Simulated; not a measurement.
**MgI₂: field-gradient calculation**

- system: MgI₂ (3 atoms in the cell)
- method: DFT, LDA, plane waves, PAW, no spin polarisation

The structure derives from an entry of the Crystallography Open Database. Figures and captions count atoms from 1; the log counts them from 0 in places.

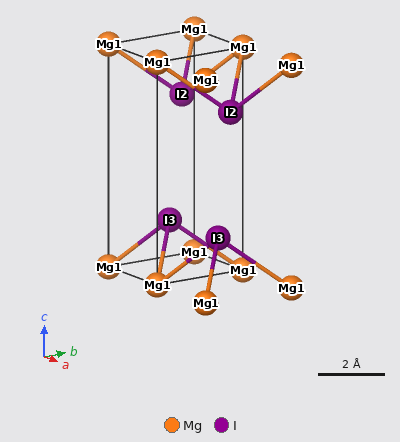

The structure as given in the input (ball-and-stick view of the cell of the calculation, repeated 2 × 1 × 1, seen slightly off an axis; atoms are numbered from 1 in the order of the input). Near neighbours in the crystal (not all of them lie inside the picture): Mg has 6 I at 2.92 Å; I has 3 Mg at 2.92 Å.

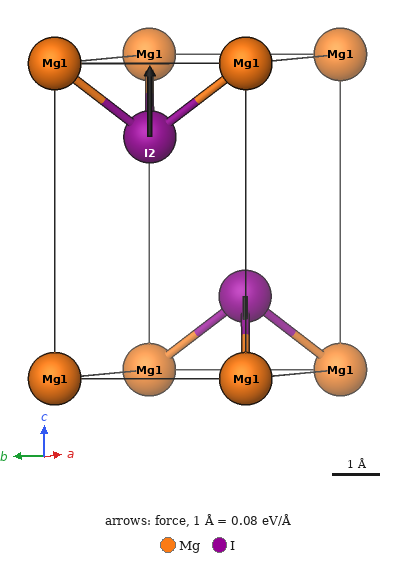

Forces on the atoms as black arrows (ball-and-stick view of the cell of the calculation, seen at an oblique angle; atoms are numbered from 1 in the order of the input). The largest act on I2, I3 (0.13 eV/Å). The geometry is not a stationary point of this energy.

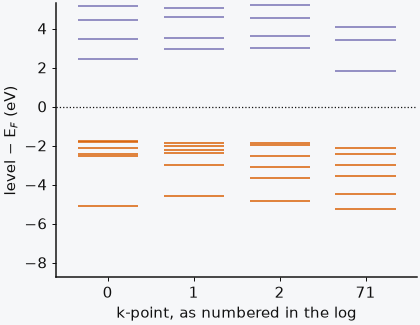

Kohn–Sham levels near the Fermi level (dotted) at the few k-points that the log prints; levels within 0.02 eV of each other stand side by side. Among these points the highest filled and lowest empty levels are 3.59 eV apart; the gap on the full mesh, 3.45 eV, has an edge at a point that isn't printed.

The input and output of the run follow.

Input file
```yaml
crystal:
  lattice:
    - [4.1537001214, 0.0, 0.0]
    - [-2.0768500607, 3.5972098248, 0.0]
    - [0.0, 0.0, 6.862]
  atoms:
    - { symbol: Mg, position: [0.0, 0.0, 0.0] }
    - { symbol: I, position: [0.3333333333, 0.6666666667, 0.75763] }
    - { symbol: I, position: [0.6666666667, 0.3333333333, 0.24237] }
kpoints:
  mp_grid: { grid: [8, 8, 4], shift: [0.5, 0.5, 0.5] }
scf:
  occupations: { method: fermi_dirac, width: 0.02 }
hamiltonian:
  xc: lda
  pseudopotentials: { kind: paw }
output:
  forces: true
  stress: true
  populations: true
  efg:
    quadrupole_moments_barn: { Mg: 0.1994, I: -0.68822 }
    contact_densities: true
basis:
  xc_grid: 3
```

Run as:
```bash
dft run input.yaml --threads 1 --pin off --max-ram 3072MiB --backend cpu --events-out ev --progress --plain --runs-dir out
```

What the program printed
```
Warning: crystal.symmetry: narrowed to the stabiliser of the k-point mesh — unitary ops 12 → 4; excluded 8 operations that carry a point of the 8×8×4 mesh (shift [0.5, 0.5, 0.5]) off the mesh (the run samples exactly the mesh kpoints.mp_grid names, as under crystal.symmetry.detect: false, and its converged state has the mesh's symmetry, not the crystal's; ε∞, the Born charges and the force constants of a linear response (`dielectric:` by the response, `phonons.method: dfpt`) are averaged over those of the crystal's operations that the state keeps within a tolerance, where `mesh_tensors`, `unaveraged_element` or `gamma_mean_max_change_ev_ang2` stands beside them; a row that `dielectric.field_direction` solves alone is averaged likewise, with nothing beside; a Γ-centred mesh of equal divisions is mapped onto itself by every operation and keeps the whole group, as does a half-shifted one under kpoints.further_shifts: images)
I: output.efg is read without spin–orbit coupling, which moves field gradients at and beside such atoms by some per cent and up to a factor of two; PAW files take it under magnetization.noncollinear and magnetization.spin_orbit
Engine: dft, aarch64-unknown-linux-gnu
Pseudopotentials: kind: paw
Pseudopotential: Mg, paw, valence charge 10, recommended cutoff 420 eV (normal), Mg.paw
Pseudopotential: I, paw, valence charge 17, recommended cutoff 420 eV (normal), I.paw
Functional definition: SPW92
  exchange = slater_x
  correlation = pw_c
Crystal: 3 atoms, lattice volume = 102.530 Å³
Basis set: ecut = 420 eV, 1973 PW (Γ), exchange–correlation on 90×90×144 points (27 copies of the dense FFT grid, shifted against one another)
Bands: 27, of which v1, the nominal top of the filled ones, is band 22 counted from 1 (21 counted from 0)
Symmetry: 4 space group operations
k-points: 72 of 256
Non-local potential: Mg, projectors of the file, l = 0: 3, l = 1: 2, l = 2: 1
Non-local potential: I, projectors of the file, l = 0: 2, l = 1: 2, l = 2: 2, l = 3: 2
PAW form: soft (Blöchl's): semilocal exchange-correlation on the pseudo side does not see the compensation charge
PAW frozen core: Mg, regenerated for the run's functional, and the local potential with it (the file was generated under x = pbe(κ = 0.804, μ = 0.2195149727645171), c = pbe(β = 0.06672455060314922))
PAW frozen core: I, regenerated for the run's functional, and the local potential with it (the file was generated under x = pbe(κ = 0.804, μ = 0.2195149727645171), c = pbe(β = 0.06672455060314922))
PAW one-centre angular grid: Mg, 110 points (default); XC on 64 Gauss nodes
PAW one-centre angular grid: I, 590 points (default); XC on 64 Gauss nodes
Initial density: superposition of atomic densities (neutral atoms: chi_scale 0, normalization atom), corrected by the library's trained network
Initial wavefunctions: pseudopotential atomic-orbital guess
Functional: x = slater, c = lda
SCF iter   1: F=—  HF=-16616.519093 eV  |F-HF|=—  |Δ(HF+E_count)|=         —  Δρ=4.67e-3  dr2=7.44e-3  ethr=1.77e-3  ⟨swp⟩=8.3  Hψ=10188  notcnv=0
preconditioner: auto → Resta (q_TF=auto, 2.370 Å⁻¹)  ε∞=3.1  [insulator: Δε(μ)=3.453 eV  Ē_g=10.118 eV  σ=0.020 eV  W_gap=1.00  n_scr=22 (ndim 8)  ℏωp=14.7 eV  f_vac=0.093  D(μ)=0.00/eV (n_scr^D=0)  ε∞_Penn≈3.1]
SCF iter   2: F=—  HF=-16616.514892 eV  |F-HF|=—  |Δ(HF+E_count)|=   4.20e-3  Δρ=2.24e-3  dr2=2.29e-3  ethr=1.69e-5  ⟨swp⟩=2.1  Hψ=4402  notcnv=0  defer=72
SCF iter   3: F=—  HF=-16616.514526 eV  |F-HF|=—  |Δ(HF+E_count)|=   3.67e-4  Δρ=4.86e-4  dr2=2.27e-4  ethr=5.21e-6  ⟨swp⟩=2.0  Hψ=3711  notcnv=0  defer=72
SCF iter   4: F=—  HF=-16616.514501 eV  |F-HF|=—  |Δ(HF+E_count)|=   2.48e-5  Δρ=1.41e-4  dr2=2.12e-5  ethr=5.15e-7  ⟨swp⟩=3.0  Hψ=3384  notcnv=0  defer=72
SCF iter   5: F=—  HF=-16616.514501 eV  |F-HF|=—  |Δ(HF+E_count)|=   1.36e-7  Δρ=2.52e-5  dr2=8.57e-7  ethr=4.81e-8  ⟨swp⟩=2.0  Hψ=3099  notcnv=0  defer=72
SCF iter   6: F=-16616.514501 eV  HF=-16616.514501 eV  |F-HF|=1.35e-8  |Δ(HF+E_count)|=   2.89e-7  Δρ=8.85e-6  dr2=7.96e-8  ethr=2.27e-10  ⟨swp⟩=9.8  Hψ=8969  notcnv=0
SCF 1 converged in 6 iterations: F = -16616.514501 eV  dr2 = 7.96e-8
  greatest PAW one-centre occupation: 1.000 electrons in one spin orbital (limit 2), on the Mg atom at site 0 (counted from 0), in its partial waves of l = 0
SCF converged after 6 iterations
Free energy (F): -16616.514501 eV
Harris-Foulkes:  -16616.514501 eV  (|F-HF|=1.35e-8)
Internal energy: -16616.514501 eV  (E = F + TS)
E sigma→0 (E₀):  -16616.514501 eV
Fermi energy:    6.307995 eV
--- Per-component energies (eV) ---
  E_band       = -1133.406754
  E_kinetic    = 456.196385
  E_local      = -5837.896689  (includes V_loc(G=0)·N_el)
  E_nonlocal   = -74.871415
  E_hartree    = 2744.229188
  E_xc         = -283.704675
  E_vxc        = -295.169869  (∫ρ·V_xc dr)
  E_paw        = -9592.227599  (= ΣΔE_a)
  E_vpaw       = -870.122050  (= ΣTr[D̂ρ^β])
  E_aug_tail   = 0.000127  (compensation charges beyond the density's cutoff)
  E_ewald      = -4029.952734
  E_core_change = 1.712909  (= ΣΔE_core)
  E_smearing   = -0.000000  (= −TS)
  E_closure    = -0.000000  (closes the sum)
  Σ components = -16616.514501   (vs F -16616.514501, Δ=0.00e0)
--- Forces (eV/Å), atoms counted from 1 ---
  atom   1  Mg     0.00000000    -0.00000000     0.00000000
  atom   2  I     -0.00002360     0.00001362     0.12537404
  atom   3  I      0.00002360    -0.00001362    -0.12537404
  max |Σ_I F_I| component: 0.00e0 eV/Å
--- Stress (GPa, compression-positive) ---
       -1.511668       0.000931       0.000125
        0.000931      -1.510593      -0.000072
        0.000125      -0.000072      -1.195723
  P = ⅓ Tr σ = -1.4060 GPa (-14.060 kbar)
--- PAW observables at the nuclei: V_zz in 10²¹ V/m², potentials from the cell's mean, atoms counted from 1 ---
  atom   1  Mg V_zz =    +0.002756   η = 0.0981   by run symmetry: allowed   C_q = +0.0133 MHz
            electrostatic potential = -1099.057006 V   contact ρ = 7714.133554 e/Å³
  atom   2  I  V_zz =    -5.061753   η = 0.0025   by run symmetry: allowed   C_q = +84.2331 MHz
            electrostatic potential = -8886.554262 V   contact ρ = 1597654.087247 e/Å³
  atom   3  I  V_zz =    -5.061753   η = 0.0025   by run symmetry: allowed   C_q = +84.2331 MHz
            electrostatic potential = -8886.554262 V   contact ρ = 1597654.087247 e/Å³
--- Band table (eV; the first three rows and the last of 72) ---
  k-point 0: bands = ["-69.8489", "-38.9448", "-38.9447", "-38.9446", "-38.9445", "-38.9326", "-38.9326", "-38.9321", "-38.9320", "-38.9264", "-38.9262", "-37.2734", "-37.2733", "-37.2727", "-7.4399", "-6.7983", "1.2294", "3.7563", "3.8861", "4.1992", "4.5134", "4.5409", "8.7384", "9.7580", "10.7317", "11.4451", "12.1800"]
  k-point 1: bands = ["-69.8489", "-38.9448", "-38.9448", "-38.9445", "-38.9444", "-38.9325", "-38.9325", "-38.9321", "-38.9321", "-38.9263", "-38.9262", "-37.2734", "-37.2733", "-37.2727", "-7.3365", "-6.9314", "1.7414", "3.3121", "3.9238", "4.0654", "4.3056", "4.4225", "9.2365", "9.8043", "10.9223", "11.3514", "11.7460"]
  k-point 2: bands = ["-69.8489", "-38.9447", "-38.9446", "-38.9445", "-38.9442", "-38.9327", "-38.9327", "-38.9321", "-38.9320", "-38.9263", "-38.9261", "-37.2738", "-37.2734", "-37.2726", "-7.2559", "-6.7097", "1.4614", "2.6529", "3.2043", "3.7603", "4.3603", "4.4348", "9.2983", "9.9434", "10.8368", "11.5010", "11.6445"]
  k-point 71: bands = ["-69.8489", "-38.9447", "-38.9446", "-38.9440", "-38.9438", "-38.9329", "-38.9327", "-38.9324", "-38.9319", "-38.9260", "-38.9259", "-37.2746", "-37.2735", "-37.2723", "-6.8441", "-6.6011", "1.0341", "1.8472", "2.7677", "3.3002", "3.8566", "4.1833", "8.1359", "9.7168", "10.4120", "11.6602", "12.2523"]
--- Löwdin populations: 3 sites ---
  site symbol       q [e]
     0     Mg      8.6465
     1      I     17.5611
     2      I     17.5611
  spilling = 0.005257 (of n_electrons = 44.000000)
```

Results in brief

- outcome: converged
- space group (tolerance 0.01 Å): P-3m1 (164)
- electrons treated: 44
- free energy: −16616.5145 eV
- Fermi energy: 6.308 eV
- gap on the k-point mesh: 3.45 eV
- pressure: −1.41 GPa
- field gradient V_zz (10²¹ V/m²): Mg 0.0028, I −5.06, I −5.06
- largest force (length of the vector): 0.125 eV/Å
- hardware: 1 thread of Arm Neoverse V2, 24 GiB of memory available, shared host
- wall time: 12 s
- peak memory: 0.47 GiB

Settings chosen away from the usual ones: basis.xc_grid = 3, kpoints.mp_grid.shift = [0.5, 0.5, 0.5], hamiltonian.xc = "lda". Warnings of the run: the field gradients leave out spin–orbit coupling; the k-point mesh lowers the symmetry that the run can use.
